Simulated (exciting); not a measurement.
# X-ray absorption near the F K edge of NaAsF₆: the core exciton

NaAsF₆ (space group R3̄, No. 148), with a = 5.097 Å and c = 14.122 Å. The F K edge comes from the Bethe–Salpeter equation on LDA bands in exciting, an all-electron program, with 36 empty bands on 3 × 3 × 3 k-points and a Lorentzian half width of 0.45 eV. The curves differ in how much of the interaction between the excited electron and the core hole they keep.

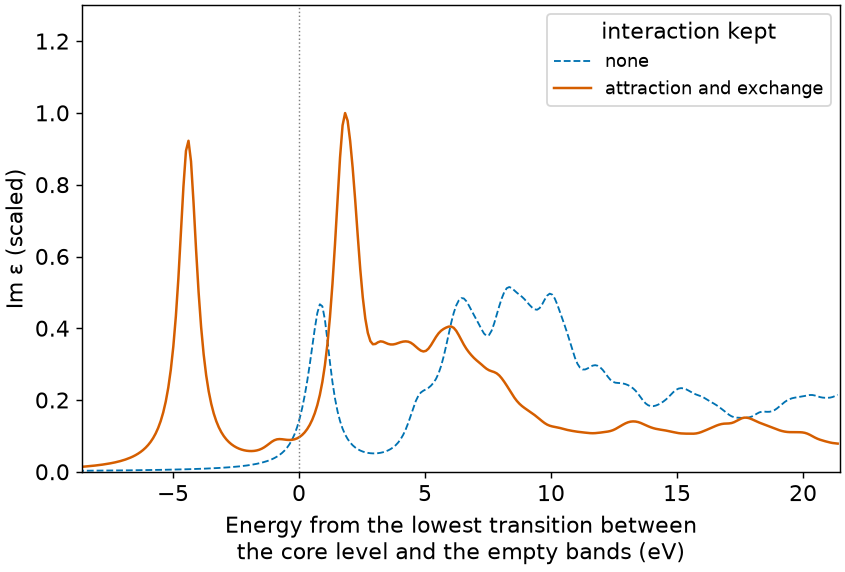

Of the absorption drawn, the part below 3 eV rises from 13 to 45 %: the attraction between the electron and the hole moves weight down. The maximum at −4.4 eV lies under the onset: there the electron is bound to the core hole. On 27 k-points such energies aren't converged. With 27 k-points the small features at higher energy aren't all real. Absolute edge energies aren't given, since Kohn–Sham levels miss them by far. The run says nothing on whether this crystal structure is the stable one.

Unless a measurement is named, the values are calculated.

Wall times in the study that this comes from, which may hold more runs than are used here (exciting, LDA, LAPW, NaAsF6, 8 atoms, k-mesh 3×3×3), on shared hosts:

| run | empty bands | hardware | runs | wall time |
| --- | --- | --- | --- | --- |
| SCF | – | 4 MPI ranks of Arm Neoverse V2 | 2 | 3.4 to 4 min each |
| core-level BSE | 36 | 4 MPI ranks of Arm Neoverse V2 | 1 | 19 min |
| independent-particle core spectrum, from stored matrix elements | 36 | 4 threads of Arm Neoverse V2 | 1 | 1.5 s |

Each time is that of one step. Some steps read the files of earlier runs, which need not all be listed here.
